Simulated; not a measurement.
**CH₄Si (triplet): one geometry, many settings at a displaced geometry (v1)**

What do other methods and options give for CH₄Si (triplet) at this geometry, and how long do they take?

Computed with an electronic-structure code, Gaussian basis. Level: the settings change from run to run.

23 further runs of the same task are left out: 10 that didn't finish, 13 set aside as unsound or not needed.

**1. The system**

The geometry is a PBE0/def2-TZVP stationary point (not a proven minimum) with its atoms shifted at random (size 0.040 Å).

6 atoms, charge 0, spin multiplicity 3.

Atoms are counted from 1 here; the program's logs count them from 0.

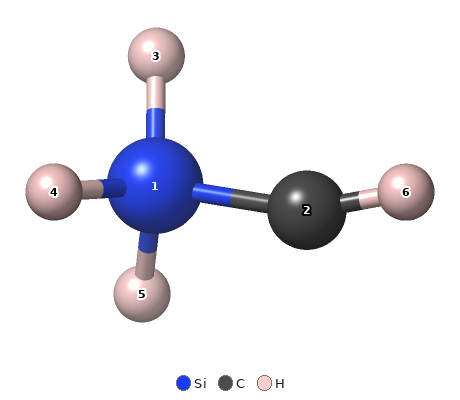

The geometry (silicon blue, carbon dark grey, hydrogen pink); atoms are numbered from 1 in the order of the file.

As a file:

```xyz
6
CH4Si
Si    0.0034    0.0198    0.5282
C     0.0026   -0.0797   -1.2887
H     0.0506    1.4799    0.9357
H     1.1550   -0.6791    1.0470
H    -1.3017   -0.6629    0.9955
H    -0.0309    0.2600   -2.3389
```

**2. CCSD(T) on UHF/cc-pVDZ**

in.yaml

```yaml
crystal:
  periodic: [false, false, false]
  atoms:
    - {symbol: Si, position_ang: [0.003444, 0.019805, 0.528151]}
    - {symbol: C, position_ang: [0.002611, -0.079712, -1.288659]}
    - {symbol: H, position_ang: [0.050576, 1.479919, 0.935719]}
    - {symbol: H, position_ang: [1.154956, -0.679073, 1.046954]}
    - {symbol: H, position_ang: [-1.301745, -0.662892, 0.995465]}
    - {symbol: H, position_ang: [-0.030876, 0.260045, -2.338917]}
basis:
  gaussian: {orbitals: cc-pVDZ}
magnetization: {spin_polarized: true, initial_magnetization: 2}
correlation: {method: ccsd_t, electrons: outside_noble_gas}
accuracy: high
output: {forces: true}
```

The run is started by

```
$ dft run in.yaml --threads 1 --pin off --events-out ev --progress --plain --max-ram 2393MiB
```

The log of the run:

```text
Functional definition: HF
  name "HF"
  cite "Fock, Z. Phys. 61, 126 (1930) doi:10.1007/BF01340294"
  parent pbe
  exchange = exact_x
  correlation = 0
1178 factors; integrals over basis functions are off by at most 3.9e-9 eV
mean field evaluation 1: about -8951.7384 eV, gradient 1.1e1 eV
mean field evaluation 2: about -8951.7474 eV, gradient 1.1e1 eV
mean field evaluation 4: about -8953.3260 eV, gradient 1.6e0 eV
mean field evaluation 8: about -8953.3633 eV, gradient 1.2e-3 eV
mean field evaluation 16: about -8953.3145 eV, gradient 1.6e0 eV
mean field -8953.36326231 eV, -329.0300310824 hartree, gradient 2.8e-8 eV, S^2 2.026514; 0 other end points of the search recorded, 0 dependent functions left out
6 core orbitals not correlated: weight in the atoms' cores, before any rotation towards them, 1.000 or more for the frozen orbitals, at most 0.000 for the correlated occupied ones
reference -8953.36326231 eV, -329.0300310824 hartree; 7, 5 occupied and 39, 41 virtual orbitals, 1178 factors
second order -5.15473685 eV of doubles, -0.00000000 eV of singles
cycle   1  -6.00171302 eV  change   -8.5e-1 eV  update   6.5e-2
cycle   2  -6.29645857 eV  change   -2.9e-1 eV  update   2.4e-2
cycle   3  -6.31844552 eV  change   -2.2e-2 eV  update   8.5e-3
cycle   4  -6.31815497 eV  change    2.9e-4 eV  update   3.4e-3
cycle   5  -6.31883117 eV  change   -6.8e-4 eV  update   1.4e-3
cycle   6  -6.31898558 eV  change   -1.5e-4 eV  update   4.2e-4
cycle   7  -6.31908702 eV  change   -1.0e-4 eV  update   1.6e-4
cycle   8  -6.31909502 eV  change   -8.0e-6 eV  update   5.7e-5
cycle   9  -6.31906848 eV  change    2.7e-5 eV  update   2.0e-5
cycle  10  -6.31906791 eV  change    5.7e-7 eV  update   7.8e-6
cycle  11  -6.31906742 eV  change    4.9e-7 eV  update   3.1e-6
cycle  12  -6.31906751 eV  change   -8.7e-8 eV  update   1.1e-6
cycle  13  -6.31906664 eV  change    8.7e-7 eV  update   4.6e-7
cycle  14  -6.31906638 eV  change    2.6e-7 eV  update   1.7e-7
cycle  15  -6.31906638 eV  change   -6.1e-9 eV  update   7.3e-8
cycle  16  -6.31906641 eV  change   -2.6e-8 eV  update   3.8e-8
cycle  17  -6.31906641 eV  change    4.8e-9 eV  update   2.3e-8
cycle  18  -6.31906645 eV  change   -4.0e-8 eV  update   6.8e-8
cycle  19  -6.31906645 eV  change   -4.0e-9 eV  update   1.9e-8
cycle  20  -6.31906645 eV  change   -2.1e-9 eV  update   5.4e-9
cycle  21  -6.31906645 eV  change  -6.8e-10 eV  update   2.1e-9
cycle  22  -6.31906645 eV  change  -4.8e-10 eV  update  8.1e-10
perturbative correction -0.13441152 eV, -0.0049395322 hartree
the calculation of the forces begins
Total energy: -8959.81674028 eV, -329.2671920235 hartree
Atom 0 at     0.003444     0.019805     0.528151 Å, force    -1.460342     0.478464     0.168299 eV/Å
Atom 1 at     0.002611    -0.079712    -1.288659 Å, force     0.074383    -0.012522    -1.058340 eV/Å
Atom 2 at     0.050576     1.479919     0.935719 Å, force    -0.071550    -0.400595     0.076026 eV/Å
Atom 3 at     1.154956    -0.679073     1.046954 Å, force     0.711178    -0.451942     0.460799 eV/Å
Atom 4 at    -1.301745    -0.662892     0.995465 Å, force     0.741346     0.441637    -0.010899 eV/Å
Atom 5 at    -0.030876     0.260045    -2.338917 Å, force     0.004985    -0.055042     0.364116 eV/Å
Dipole moment:     0.022350     0.056999    -0.047891 e Å
```

It took 17 s on 1 thread of Arm Neoverse V1, shared host; peak memory 0.34 GiB.

From the report: ⟨S²⟩ of the determinant 2.027 (pure triplet: 2.00); correlation -6.4535 eV; T1 0.014; largest double amplitude 0.03.

**3. NEVPT2(2,6)/6-31G***

Changes to in.yaml since step 2:

```diff
@@ -10,6 +10,5 @@
 basis:
-  gaussian: {orbitals: cc-pVDZ}
-magnetization: {spin_polarized: true, initial_magnetization: 2}
-correlation: {method: ccsd_t, electrons: outside_noble_gas}
-accuracy: high
-output: {forces: true}
+  gaussian: {orbitals: "6-31G*"}
+magnetization: {spin_polarized: false, initial_magnetization: 2}
+correlation: {method: sc_nevpt2, electrons: outside_noble_gas, active_space: {window: {electrons: 2, orbitals: 6}, states: [{multiplicity: 3, weights: [1, 1, 0.5]}], root: 2}}
+scf: {lower_state_search: off}
```

Launched as before.

The log of the run:

```text
Functional definition: HF
  name "HF"
  cite "Fock, Z. Phys. 61, 126 (1930) doi:10.1007/BF01340294"
  parent pbe
  exchange = exact_x
  correlation = 0
these checks for a lower state are left out or cut short: stability, starts, cluster_reference, orbital_swaps, neighbouring_geometries, increment
806 factors; integrals over basis functions are off by at most 1.6e-7 eV
mean field evaluation 1: about -8951.2071 eV, gradient 1.3e1 eV
mean field evaluation 2: about -8951.2388 eV, gradient 1.3e1 eV
mean field evaluation 4: about -8952.5806 eV, gradient 1.9e0 eV
mean field evaluation 8: about -8952.5999 eV, gradient 1.4e-1 eV
mean field -8952.60034587 eV, -329.0019944203 hartree, gradient 1.4e-6 eV, S^2 2.000000; 0 other end points of the search recorded, 0 dependent functions left out
reference -8952.60034587 eV, -329.0019944203 hartree; 13, 11 occupied and 29, 31 virtual orbitals, 806 factors
state -8952.47077743 eV, -328.9972328678 hartree
state -8945.41658816 eV, -328.7379961939 hartree
state -8945.13379885 eV, -328.7276038782 hartree
state -8952.47077743 eV, -328.9972328678 hartree; corrected -8957.06746485 eV, -329.1661580147 hartree
state -8945.41658816 eV, -328.7379961939 hartree; corrected -8949.94934396 eV, -328.9045718969 hartree
state -8945.13379885 eV, -328.7276038782 hartree; corrected -8949.72888738 eV, -328.8964702669 hartree
Total energy: -8949.72888738 eV, -328.8964702669 hartree
Checks for a lower state left out: stability, starts, cluster_reference, orbital_swaps, neighbouring_geometries, increment
```

Run time: 1.2 s. Hardware: 1 thread of Arm Neoverse V1, shared host.

From the report: 36 determinants; active occupations (of the averaged states) 0.79, 0.60, 0.60, 0.01, 0.00, 0.00.

**4. CCSD on UHF/cc-pVDZ**

Changes to in.yaml since step 3:

```diff
@@ -10,5 +10,6 @@
 basis:
-  gaussian: {orbitals: "6-31G*"}
-magnetization: {spin_polarized: false, initial_magnetization: 2}
-correlation: {method: sc_nevpt2, electrons: outside_noble_gas, active_space: {window: {electrons: 2, orbitals: 6}, states: [{multiplicity: 3, weights: [1, 1, 0.5]}], root: 2}}
+  gaussian: {orbitals: cc-pVDZ}
+magnetization: {spin_polarized: true, initial_magnetization: 2}
+correlation: {method: ccsd, electrons: outside_noble_gas, diis_vectors: 4}
 scf: {lower_state_search: off}
+output: {forces: true}
```

Launched as before.

The log of the run:

```text
Functional definition: HF
  name "HF"
  cite "Fock, Z. Phys. 61, 126 (1930) doi:10.1007/BF01340294"
  parent pbe
  exchange = exact_x
  correlation = 0
these checks for a lower state are left out or cut short: starts, cluster_reference, orbital_swaps, neighbouring_geometries, increment
488 factors; integrals over basis functions are off by at most 9.7e-4 eV
mean field evaluation 1: about -8951.7472 eV, gradient 1.1e1 eV
mean field evaluation 2: about -8951.7494 eV, gradient 1.1e1 eV
mean field evaluation 4: about -8953.3260 eV, gradient 1.6e0 eV
mean field evaluation 8: about -8953.3632 eV, gradient 1.2e-3 eV
mean field -8953.36320350 eV, -329.0300289211 hartree, gradient 2.2e-6 eV, S^2 2.026515; 0 other end points of the search recorded, 0 dependent functions left out
6 core orbitals not correlated: weight in the atoms' cores, before any rotation towards them, 1.000 or more for the frozen orbitals, at most 0.000 for the correlated occupied ones
reference -8953.36320350 eV, -329.0300289211 hartree; 7, 5 occupied and 39, 41 virtual orbitals, 488 factors
second order -5.15470797 eV of doubles, -0.00000000 eV of singles
cycle   1  -6.00173049 eV  change   -8.5e-1 eV  update   6.5e-2
cycle   2  -6.29648097 eV  change   -2.9e-1 eV  update   2.4e-2
cycle   3  -6.31846789 eV  change   -2.2e-2 eV  update   8.5e-3
cycle   4  -6.31817695 eV  change    2.9e-4 eV  update   3.4e-3
cycle   5  -6.31885314 eV  change   -6.8e-4 eV  update   1.4e-3
cycle   6  -6.31907484 eV  change   -2.2e-4 eV  update   4.2e-4
cycle   7  -6.31919057 eV  change   -1.2e-4 eV  update   1.7e-4
cycle   8  -6.31913538 eV  change    5.5e-5 eV  update   5.9e-5
cycle   9  -6.31911270 eV  change    2.3e-5 eV  update   2.4e-5
cycle  10  -6.31909421 eV  change    1.8e-5 eV  update   9.6e-6
cycle  11  -6.31908949 eV  change    4.7e-6 eV  update   3.7e-6
cycle  12  -6.31908846 eV  change    1.0e-6 eV  update   1.5e-6
the calculation of the forces begins
Total energy: -8959.68229196 eV, -329.2622511387 hartree
Atom 0 at     0.003444     0.019805     0.528151 Å, force    -1.465863     0.479917     0.183678 eV/Å
Atom 1 at     0.002611    -0.079712    -1.288659 Å, force     0.073658     0.001418    -1.092036 eV/Å
Atom 2 at     0.050576     1.479919     0.935719 Å, force    -0.072689    -0.426032     0.068622 eV/Å
Atom 3 at     1.154956    -0.679073     1.046954 Å, force     0.694337    -0.441255     0.452213 eV/Å
Atom 4 at    -1.301745    -0.662892     0.995465 Å, force     0.763993     0.454242    -0.018417 eV/Å
Atom 5 at    -0.030876     0.260045    -2.338917 Å, force     0.006565    -0.068290     0.405940 eV/Å
Dipole moment:     0.022842     0.057097    -0.048852 e Å
Checks for a lower state left out: starts, cluster_reference, orbital_swaps, neighbouring_geometries, increment
```

Run time: 3.5 s. Hardware: 1 thread of Arm Neoverse V1, shared host.

From the report: ⟨S²⟩ of the determinant 2.027 (pure triplet: 2.00); correlation -6.3191 eV; T1 0.014; largest double amplitude 0.03.

**5. HF/cc-pVDZ**

Changes to in.yaml since step 4:

```diff
@@ -11,5 +11,4 @@
   gaussian: {orbitals: cc-pVDZ}
-magnetization: {spin_polarized: true, initial_magnetization: 2}
-correlation: {method: ccsd, electrons: outside_noble_gas, diis_vectors: 4}
-scf: {lower_state_search: off}
-output: {forces: true}
+magnetization: {spin_polarized: false, initial_magnetization: 2}
+hamiltonian: {xc: hf}
+output: {orbitals: {seedname: orbitals}}
```

Launched as before.

The log of the run:

```text
Functional definition: HF
  name "HF"
  cite "Fock, Z. Phys. 61, 126 (1930) doi:10.1007/BF01340294"
  parent pbe
  exchange = exact_x
  correlation = 0
488 factors; integrals over basis functions are off by at most 9.7e-4 eV
mean field evaluation 1: about -8951.6528 eV, gradient 1.3e1 eV
mean field evaluation 2: about -8951.6550 eV, gradient 1.3e1 eV
mean field evaluation 4: about -8953.1138 eV, gradient 2.2e0 eV
mean field evaluation 8: about -8953.1382 eV, gradient 7.5e-4 eV
mean field -8953.13816230 eV, -329.0217588095 hartree, gradient 1.5e-5 eV, S^2 2.000000; 0 other end points of the search recorded, 0 dependent functions left out
reference -8953.13816230 eV, -329.0217588095 hartree; 13, 11 occupied and 39, 41 virtual orbitals, 488 factors
Total energy: -8953.13816230 eV, -329.0217588095 hartree
```

Run time: 0.33 s. Hardware: 1 thread of Arm Neoverse V1, shared host.

**6. CCSD(T) on UHF/cc-pVDZ**

Changes to in.yaml since step 5:

```diff
@@ -11,4 +11,4 @@
   gaussian: {orbitals: cc-pVDZ}
-magnetization: {spin_polarized: false, initial_magnetization: 2}
-hamiltonian: {xc: hf}
-output: {orbitals: {seedname: orbitals}}
+magnetization: {spin_polarized: true, initial_magnetization: 2}
+correlation: {method: ccsd_t, electrons: outside_noble_gas, diis_vectors: 2}
+scf: {lower_state_search: light}
```

The command is unchanged.

The log of the run:

```text
Functional definition: HF
  name "HF"
  cite "Fock, Z. Phys. 61, 126 (1930) doi:10.1007/BF01340294"
  parent pbe
  exchange = exact_x
  correlation = 0
488 factors; integrals over basis functions are off by at most 9.7e-4 eV
mean field evaluation 1: about -8951.7472 eV, gradient 1.1e1 eV
mean field evaluation 2: about -8951.7494 eV, gradient 1.1e1 eV
mean field evaluation 4: about -8953.3260 eV, gradient 1.6e0 eV
mean field evaluation 8: about -8953.3632 eV, gradient 1.2e-3 eV
mean field evaluation 16: about -8953.3606 eV, gradient 2.0e-1 eV
mean field -8953.36320350 eV, -329.0300289211 hartree, gradient 2.2e-6 eV, S^2 2.026515; 0 other end points of the search recorded, 0 dependent functions left out
6 core orbitals not correlated: weight in the atoms' cores, before any rotation towards them, 1.000 or more for the frozen orbitals, at most 0.000 for the correlated occupied ones
reference -8953.36320350 eV, -329.0300289211 hartree; 7, 5 occupied and 39, 41 virtual orbitals, 488 factors
second order -5.15470797 eV of doubles, -0.00000000 eV of singles
cycle   1  -6.00173049 eV  change   -8.5e-1 eV  update   6.5e-2
cycle   2  -6.29648097 eV  change   -2.9e-1 eV  update   2.4e-2
cycle   3  -6.31846789 eV  change   -2.2e-2 eV  update   8.5e-3
cycle   4  -6.31932923 eV  change   -8.6e-4 eV  update   3.4e-3
cycle   5  -6.32054145 eV  change   -1.2e-3 eV  update   1.6e-3
cycle   6  -6.31997894 eV  change    5.6e-4 eV  update   5.9e-4
cycle   7  -6.31933845 eV  change    6.4e-4 eV  update   3.3e-4
cycle   8  -6.31924177 eV  change    9.7e-5 eV  update   1.2e-4
cycle   9  -6.31913206 eV  change    1.1e-4 eV  update   6.6e-5
cycle  10  -6.31910265 eV  change    2.9e-5 eV  update   2.8e-5
cycle  11  -6.31909517 eV  change    7.5e-6 eV  update   1.3e-5
perturbative correction -0.13441404 eV, -0.0049396250 hartree
Total energy: -8959.81671272 eV, -329.2671910105 hartree
```

It took 1.5 s on 1 thread of Arm Neoverse V1, shared host.

From the report: ⟨S²⟩ of the determinant 2.027 (pure triplet: 2.00); correlation -6.4535 eV; T1 0.014; largest double amplitude 0.03.

**7. CISD/6-31++G****

Changes to in.yaml since step 6:

```diff
@@ -10,5 +10,5 @@
 basis:
-  gaussian: {orbitals: cc-pVDZ}
-magnetization: {spin_polarized: true, initial_magnetization: 2}
-correlation: {method: ccsd_t, electrons: outside_noble_gas, diis_vectors: 2}
-scf: {lower_state_search: light}
+  gaussian: {orbitals: "6-31++G**"}
+magnetization: {spin_polarized: false, initial_magnetization: 2}
+correlation: {active_space: {ras: {orbitals: [5, 2, 53], electrons: 12, max_holes: 2, max_particles: 2}, fixed_orbitals: true}}
+output: {forces: true}
```

Launched as before.

The log of the run:

```text
Functional definition: HF
  name "HF"
  cite "Fock, Z. Phys. 61, 126 (1930) doi:10.1007/BF01340294"
  parent pbe
  exchange = exact_x
  correlation = 0
586 factors; integrals over basis functions are off by at most 1.6e-3 eV
mean field evaluation 1: about -8950.9230 eV, gradient 1.6e1 eV
mean field evaluation 2: about -8950.9561 eV, gradient 1.6e1 eV
mean field evaluation 4: about -8952.8188 eV, gradient 2.9e0 eV
mean field evaluation 8: about -8952.8599 eV, gradient 1.8e-1 eV
mean field -8952.86056790 eV, -329.0115574036 hartree, gradient 2.1e-6 eV, S^2 2.000000; 0 other end points of the search recorded, 0 dependent functions left out
reference -8952.86056790 eV, -329.0115574036 hartree; 13, 11 occupied and 53, 55 virtual orbitals, 586 factors
state -8958.70093146 eV, -329.2261868056 hartree
the calculation of the forces begins
mean field evaluation 16: about -8952.8168 eV, gradient 2.1e-1 eV
Total energy: -8958.70093146 eV, -329.2261868056 hartree
Atom 0 at     0.003444     0.019805     0.528151 Å, force    -1.471494     0.508237     0.090885 eV/Å
Atom 1 at     0.002611    -0.079712    -1.288659 Å, force     0.060152     0.144416    -1.322328 eV/Å
Atom 2 at     0.050576     1.479919     0.935719 Å, force    -0.084001    -0.758429    -0.026066 eV/Å
Atom 3 at     1.154956    -0.679073     1.046954 Å, force     0.421175    -0.273156     0.314037 eV/Å
Atom 4 at    -1.301745    -0.662892     0.995465 Å, force     1.049209     0.605781    -0.129538 eV/Å
Atom 5 at    -0.030876     0.260045    -2.338917 Å, force     0.024959    -0.226848     1.073010 eV/Å
Dipole moment:     0.026728     0.067814    -0.024592 e Å
```

It took 21 s on 1 thread of Arm Neoverse V1, shared host; peak memory 0.62 GiB.

From the report: 613,100 determinants.

**8. The runs in one table**

Where basis and cores are those of an earlier UCCSDT(Q)/cc-pVDZ run (-8959.8512 eV), and the state is the same kind, the miss against it is given.

```tsv
level	correlated	functions	energy (eV)	from UCCSDT(Q) (meV)	time
CCSD(T) on UHF/cc-pVDZ	outside noble gas	52	-8959.8167	34.4	17 s
NEVPT2(2,6)/6-31G* (excited root 2 of an average)	outside noble gas	42	-8949.7289		1.2 s
CCSD on UHF/cc-pVDZ	outside noble gas	52	-8959.6823	168.9	3.5 s
HF/cc-pVDZ		52	-8953.1382	6713.0	0.33 s
CCSD(T) on UHF/cc-pVDZ	outside noble gas	52	-8959.8167	34.5	1.5 s
CISD/6-31++G**	outside noble gas	66	-8958.7009		21 s
```

**9. Outcome**

| quantity | value |
| --- | --- |
| runs | 6 |
| quickest | HF/cc-pVDZ, 0.33 s |
| slowest | CISD/6-31++G**, 21 s |

In words: Total energies in different bases, with other cores or another treatment of relativity can't be set against each other. CISD/6-31++G** took 62 times as long as HF/cc-pVDZ; the jobs differ in more than the method. Among the correlated runs with a miss given, it spans +34 to +169 meV. Hartree-Fock, CASSCF and CASCI lack dynamic correlation by design.
